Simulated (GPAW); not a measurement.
# KS3Br (model structure): convergence and level of theory in optics

Aim: to see which settings the spectrum of KS3Br (model structure) depends on, and what each costs. The structure is a model built here, which may or may not match a known phase. It was built so: All Cl replaced by Br and O replaced by S in the R3m structure of KClO3. The cell given below was relaxed beforehand with the unnamed code.

Program: GPAW 26.7.0. Level of theory: DFT, LDA, plane-wave PAW (GPAW data sets), scalar-relativistic, RPA, optical limit. Results are calculated unless marked as measured.

## (1) The starting structure

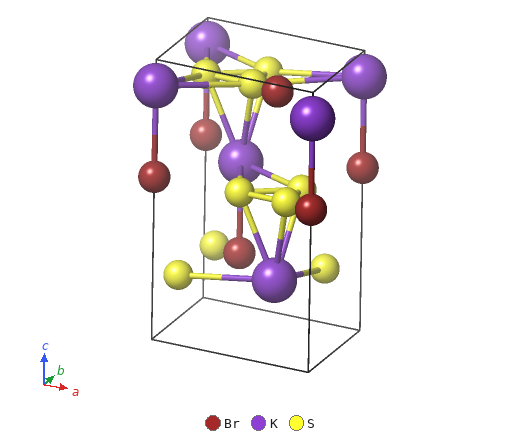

Start, viewed slightly off an axis; bromine red, potassium purple, sulfur yellow. This picture shows the conventional cell, with its axes. Bonds to atoms that aren't drawn are left out. Some periodic images of atoms are drawn too.

## (2) Ground state

First the ground state: is it a metal or has it a gap?

This step: DFT, LDA, plane-wave PAW (GPAW data sets), scalar-relativistic, ground state (GPAW 26.7.0).

The input, gs.py:

```python
from ase import Atoms
from ase.dft.bandgap import bandgap
from gpaw import GPAW, PW, FermiDirac

atoms = Atoms(['Br', 'K', 'S', 'S', 'S'],
              cell=[[3.56844815, 2.06024450, 3.13351222],
                    [-3.56844815, 2.06024450, 3.13351222],
                    [0.00000000, -4.12048900, 3.13351222]],
              scaled_positions=[[0.58119063, 0.58119063, 0.58119063],
                                [0.90672641, 0.90672641, 0.90672641],
                                [0.31150227, 0.31150227, 0.01404242],
                                [0.31150227, 0.01404242, 0.31150227],
                                [0.01404242, 0.31150227, 0.31150227]],
              pbc=[True, True, True])
atoms.calc = GPAW(mode=PW(400), xc='LDA', kpts={'size': (5, 5, 5), 'gamma': True},
                  occupations=FermiDirac(0.05), maxiter=150, txt='gs.txt')
print('energy (eV)', atoms.get_potential_energy())
print('Fermi level (eV)', atoms.calc.get_fermi_level())
print('valence electrons', atoms.calc.get_number_of_electrons())
print('gap (eV)', bandgap(atoms.calc, output=None)[0])
print('direct gap (eV)', bandgap(atoms.calc, direct=True, output=None)[0])
atoms.calc.write('gs.gpw')
```

Launch:

```console
$ OMP_NUM_THREADS=1 python gs.py
```

Numbers of over 12 decimals in the logs are rounded to 6 here.

The program printed:

```text
__  _  _
 | _ |_)|_||  |
 |__||  | ||/\| - 26.7.0

Versions:
  Python: 3.12.14
  ASE:    3.29.0
  Numpy:  2.5.5
  Scipy:  1.18.1
  Libxc:  7.0.0

Input parameters:
  mode=PW(ecut=400.0),
  kpts=MonkhorstPack(size=(5, 5, 5), gamma=True),
  maxiter=150,
  occupations=Occupations(name='fermi-dirac', width=0.05, fixmagmom=False),
  xc=XC(name='LDA')

Diagonalizing LCAO Hamiltonian
Converting LCAO to pw mode

          K

[...]
|         19 |         5.253 |     0.000 |
|         20 |         6.281 |     0.000 |

Gap: 1.235 eV
Transition (v -> c):
  (s=0, k=14, n=16, [0.40, 0.40, -0.40]) -> (s=0, k=9, n=17, [0.40, 0.00, 0.00])
Direct/indirect transitions are different
Direct gap: 1.428 eV
Transition at: (s=0, k=9, n=16, [0.40, 0.00, 0.00])

--- standard output ---
energy (eV) -18.738251
Fermi level (eV) 2.980363
valence electrons 34.0
gap (eV) 1.234957
direct gap (eV) 1.427694
[key lines of the parts left out:]
Converged in 9 steps
Free energy:     -18.738252
dipole moment: (-0.000000, 0.000000, -14.499021)  # |e|*Ang
```

The job ended after 16 s (1 thread of Arm Neoverse V1, shared host; peak memory 0.17 GiB).

Read-outs, printed or worked out from the files:

```
energy                 : -18.74 eV
Fermi energy           : 2.980 eV
gap on the k-mesh      : 1.235 eV
direct gap on the mesh : 1.428 eV
electrons              : 34
```

There is a gap, 1.23 eV on this mesh (points off the mesh can give less), so no carriers' term is needed.

## (3) Bands for the response

The response needs many more empty bands than the density does.

This step: DFT, LDA, plane-wave PAW (GPAW data sets), scalar-relativistic, bands at fixed density (GPAW 26.7.0).

The input, nscf.py:

```python
from ase.dft.bandgap import bandgap
from gpaw import GPAW, FermiDirac

calc = GPAW('gs.gpw').fixed_density(kpts={'size': (6, 6, 6), 'gamma': True}, nbands=47, convergence={'bands': 41},
                                    occupations=FermiDirac(0.001), txt='nscf.txt')
print('gap (eV)', bandgap(calc, output=None)[0])
print('direct gap (eV)', bandgap(calc, direct=True, output=None)[0])
calc.write('full.gpw', mode='all')
```

Launch:

```console
$ OMP_NUM_THREADS=1 python nscf.py
```

The program printed:

```text
Diagonalizing LCAO Hamiltonian
Converting LCAO to pw mode
convergence criteria:
- Maximum integral of absolute [eigenst]ate change: 4e-08 eV^2 / valence electron
maximum number of iterations: 150

SCF iterations
|iter     |      energy | eigst |  dens |
|iter:   1||             | +3.04 |       |
|iter:   2||             | +1.78 |       |
|iter:   3||             | +0.95 |       |
[...]
|iter:  14||             | -6.90 |       |
|iter:  15||             | -7.35 |       |
|iter:  16||             | -7.68c|       |
SCF steps: 16
  __  _  _
 | _ |_)|_||  |
 |__||  | ||/\| - 26.7.0

Versions:
  Python: 3.12.14
  ASE:    3.29.0
  Numpy:  2.5.5
  Scipy:  1.18.1
  Libxc:  7.0.0

Input parameters:
  mode=PW(ecut=400.0),
  convergence={'bands': 41},
  gpts=array([24, 24, 24]),
  kpts=MonkhorstPack(size=(6, 6, 6), gamma=True),
  maxiter=150,
  nbands=47,
  occupations=Occupations(name='fermi-dirac', width=0.001, fixmagmom=False),
  parallel={},
  xc=XC(name='LDA')

--- standard output ---
gap (eV) 1.227656
direct gap (eV) 1.341792
```

Run time: 95 s. Hardware: 1 thread; peak memory 0.24 GiB.

This step gave:

| Property | Result |
| --- | --- |
| gap on the k-mesh | 1.228 eV |
| direct gap on the mesh | 1.342 eV |

## (4) Dielectric function, RPA

Transitions between filled and empty bands, summed over the zone, give the optical response, so mesh, band count and broadening shape it.

The induced potential is part of this response.

This step: DFT, LDA, plane-wave PAW (GPAW data sets), scalar-relativistic, RPA, optical limit (GPAW 26.7.0).

The input, df.py:

```python
from gpaw.response.df import DielectricFunction

df = DielectricFunction('full.gpw', frequencies={'type': 'nonlinear', 'domega0': 0.03, 'omega2': 8},
                        ecut=50,
                        eta=0.2,
                        nbands=41,
                        txt='df.txt')
for direction in ['x', 'z']:
    df.get_dielectric_function(xc='RPA', direction=direction, filename=f'df_{direction}.csv')
```

Launch:

```console
$ OMP_NUM_THREADS=1 python df.py
```

The program printed:

```text
Using integrator: PointIntegrator
NonLinearFrequencyDescriptor(from 0.000 to 43.870 eV, 448 points)
Nonperiodic BCs:  [False False False]
Using integrator: PointIntegrator
NonLinearFrequencyDescriptor(from 0.000 to 43.870 eV, 448 points)
Nonperiodic BCs:  [False False False]

Calculating chi0 body with:
    Ground state adapter containing:
    Number of spins: 1
    Number of kpoints: 216
    Number of irreducible kpoints: 32
    Number of completely occupied states: 17
    Number of partially occupied states: 17

    Linear response parametrization:
    q_c: [0.0, 0.0, 0.0]
[...]
Calculating chi0 optical extensions with:
    Ground state adapter containing:
    Number of spins: 1
    Number of kpoints: 216
    Number of irreducible kpoints: 32
    Number of completely occupied states: 17
    Number of partially occupied states: 17

    Linear response parametrization:
    Number of frequency points: 448
    Planewave cutoff: 50.0
    Number of bands: 41
    Number of planewaves: 99
    Broadening (eta): 0.2
Integrating chi0 head and wings.

Symmetries of q_c:
    Direct symmetries (Uq -> q): 6
    Indirect symmetries (TUq -> q): 6
In total 12 allowed symmetries.

32 groups of equivalent kpoints. 85.185185% reduction.

Integral kind: spectral function wings
```

Run time: 14 s. Hardware: 1 thread; peak memory 0.46 GiB.

Numbers from this step:

```
electronic dielectric constant ε∞, mean over x, y and z (by symmetry where fewer were run) : 4.887
main peak of Im epsilon, first axis                                                        : 3.775 eV
```

The Im ε has structure finer than the step of the table below, so its rows give means over 1 eV, whole bins alone (the curve runs from 0 to 12.0 eV). Peaks (eV: height): E ∥ x 3.8: 8.66, 7.0: 3.18; E ∥ z 4.0: 0.916, 7.7: 3.82, 11.1: 2.13.

Values under the direct gap are tails of Lorentzian lines. The Im ε by photon energy; means over each step:

```
photon energy (eV)  E ∥ x   E ∥ z
                 1  0.239  0.0698
                 2   1.68   0.326
                 3   4.92   0.514
                 4   7.34   0.696
                 5   2.46   0.449
                 6   2.11    1.28
                 7   2.98    2.76
                 8   2.21    3.33
                 9   1.83    2.31
                10   2.49    1.95
                11   2.08    1.93
```

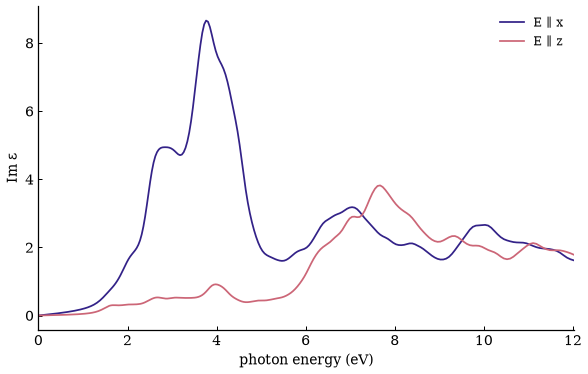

Im ε against photon energy.

## (5) Long-range kernel, α = 0.35 with scissors of 1 eV

The long-range kernel −α/q² adds an attraction of electron and hole with one typed parameter; it suits continuum excitons, not bound series.

This step: DFT, LDA, plane-wave PAW (GPAW data sets), scalar-relativistic, linear-response TDDFT with the long-range kernel, α = 0.35, optical limit (GPAW 26.7.0).

The input, df.py:

```python
from gpaw.response.df import DielectricFunction

df = DielectricFunction('full.gpw', frequencies={'type': 'nonlinear', 'domega0': 0.03, 'omega2': 8},
                        ecut=50,
                        eta=0.2,
                        nbands=41,
                        eshift=1,
                        txt='df.txt')
for direction in ['x']:
    df.get_dielectric_function(xc='LR0.35', direction=direction, filename=f'df_{direction}.csv')
```

Launch:

```console
$ OMP_NUM_THREADS=1 python df.py
```

The program printed:

```text
Using integrator: PointIntegrator
NonLinearFrequencyDescriptor(from 0.000 to 43.870 eV, 448 points)
Nonperiodic BCs:  [False False False]
Using integrator: PointIntegrator
NonLinearFrequencyDescriptor(from 0.000 to 43.870 eV, 448 points)
Nonperiodic BCs:  [False False False]

Calculating chi0 body with:
    Ground state adapter containing:
    Number of spins: 1
    Number of kpoints: 216
    Number of irreducible kpoints: 32
    Number of completely occupied states: 17
    Number of partially occupied states: 17

    Linear response parametrization:
    q_c: [0.0, 0.0, 0.0]
[...]
Calculating chi0 optical extensions with:
    Ground state adapter containing:
    Number of spins: 1
    Number of kpoints: 216
    Number of irreducible kpoints: 32
    Number of completely occupied states: 17
    Number of partially occupied states: 17

    Linear response parametrization:
    Number of frequency points: 448
    Planewave cutoff: 50.0
    Number of bands: 41
    Number of planewaves: 99
    Broadening (eta): 0.2
Integrating chi0 head and wings.

Symmetries of q_c:
    Direct symmetries (Uq -> q): 6
    Indirect symmetries (TUq -> q): 6
In total 12 allowed symmetries.

32 groups of equivalent kpoints. 85.185185% reduction.

Integral kind: spectral function wings
```

Run time: 13 s. Hardware: 1 thread; peak memory 0.46 GiB.

This step gave:

- electronic dielectric constant ε∞ along x: 5.442
- main peak of Im epsilon, first axis: 4.677 eV

The Im ε has structure finer than the step of the table below, so its rows give means over 1 eV, whole bins alone (the curve runs from 0 to 12.0 eV). Peaks (eV: height): base run 3.8: 8.66, 7.0: 3.18; long-range kernel, α = 0.35 with scissors of 1 eV 4.7: 9.93, 8.0: 3.27.

The runs together. The Im ε by photon energy; means over each step:

```
photon energy (eV)  base run  long-range kernel, α = 0.35 with scissors of 1 eV
                 1     0.239                                             0.0925
                 2      1.68                                              0.372
                 3      4.92                                               2.54
                 4      7.34                                               6.69
                 5      2.46                                               7.65
                 6      2.11                                               2.28
                 7      2.98                                               2.25
                 8      2.21                                               3.07
                 9      1.83                                               2.22
                10      2.49                                               1.89
                11      2.08                                               2.53
```

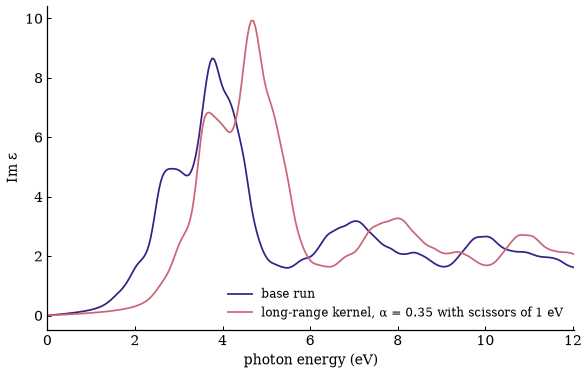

Im ε against photon energy.

ε∞ along x goes from 5.80 to 5.44 and the main peak goes from 3.78 to 4.68 eV, at about the same cost with the bands' step included (this step alone took 13 s, against 14 s). Kernel and scissors change together here, so their effects are mixed. The two runs hold different numbers of directions, so their times don't compare closely.

## (6) One more variant

In this try the input is made faulty on purpose, to show what that does.

This step: DFT, LDA, plane-wave PAW (GPAW data sets), scalar-relativistic, RPA, optical limit (GPAW 26.7.0).

The input, df.py:

```python
from gpaw.response.df import DielectricFunction

df = DielectricFunction('full.gpw', frequencies={'type': 'nonlinear', 'domega0': 0.03, 'omega2': 8},
                        ecut=50,
                        eta=0.2,
                        nbands=101,
                        txt='df.txt')
for direction in ['x']:
    df.get_dielectric_function(xc='RPA', direction=direction, filename=f'df_{direction}.csv')
```

Launch:

```console
$ OMP_NUM_THREADS=1 python df.py
```

The program printed:

```text

--- standard output ---
[traceback left out]
AssertionError: (101, 47)
```

It took 1.1 s on 1 thread; peak memory 0.12 GiB.

The run ended with an error.

The fault put into the input: more bands than the ground-state file holds.

The cure is to go back to the base run's input.

## (7) Bootstrap kernel with scissors of 0.5 eV

The bootstrap kernel takes its long-range strength from the dielectric function itself, with no typed parameter.

This step: DFT, LDA, plane-wave PAW (GPAW data sets), scalar-relativistic, linear-response TDDFT with the bootstrap kernel, optical limit (GPAW 26.7.0).

The input, df.py:

```python
from gpaw.response.df import DielectricFunction

df = DielectricFunction('full.gpw', frequencies={'type': 'nonlinear', 'domega0': 0.03, 'omega2': 8},
                        ecut=50,
                        eta=0.2,
                        nbands=41,
                        eshift=0.5,
                        txt='df.txt')
for direction in ['x']:
    df.get_dielectric_function(xc='Bootstrap', direction=direction, filename=f'df_{direction}.csv')
```

Launch:

```console
$ OMP_NUM_THREADS=1 python df.py
```

The program printed:

```text
Using integrator: PointIntegrator
NonLinearFrequencyDescriptor(from 0.000 to 43.870 eV, 448 points)
Nonperiodic BCs:  [False False False]
Using integrator: PointIntegrator
NonLinearFrequencyDescriptor(from 0.000 to 43.870 eV, 448 points)
Nonperiodic BCs:  [False False False]

Calculating chi0 body with:
    Ground state adapter containing:
    Number of spins: 1
    Number of kpoints: 216
    Number of irreducible kpoints: 32
    Number of completely occupied states: 17
    Number of partially occupied states: 17

    Linear response parametrization:
    q_c: [0.0, 0.0, 0.0]
[...]
Calculating chi0 optical extensions with:
    Ground state adapter containing:
    Number of spins: 1
    Number of kpoints: 216
    Number of irreducible kpoints: 32
    Number of completely occupied states: 17
    Number of partially occupied states: 17

    Linear response parametrization:
    Number of frequency points: 448
    Planewave cutoff: 50.0
    Number of bands: 41
    Number of planewaves: 99
    Broadening (eta): 0.2
Integrating chi0 head and wings.

Symmetries of q_c:
    Direct symmetries (Uq -> q): 6
    Indirect symmetries (TUq -> q): 6
In total 12 allowed symmetries.

32 groups of equivalent kpoints. 85.185185% reduction.

Integral kind: spectral function wings
```

Elapsed: 13 s, on 1 thread; peak memory 0.46 GiB.

This step gave:

```
electronic dielectric constant ε∞ along x : 5.968
main peak of Im epsilon, first axis       : 4.171 eV
```

(Part 1 of 2 ends here.)

[Machine, clock and banner lines and Python warnings are left out of the logs.]

[Logs are printed without paths, hosts, clocks, repeated set-up lines and the standing remarks that a program may print on its own settings, such as how far it seeks lower states.]

[Hosts, paths, dates, database ids (printed as entryN), source tags and the programs' standing remarks are cut or masked in the printed files.]
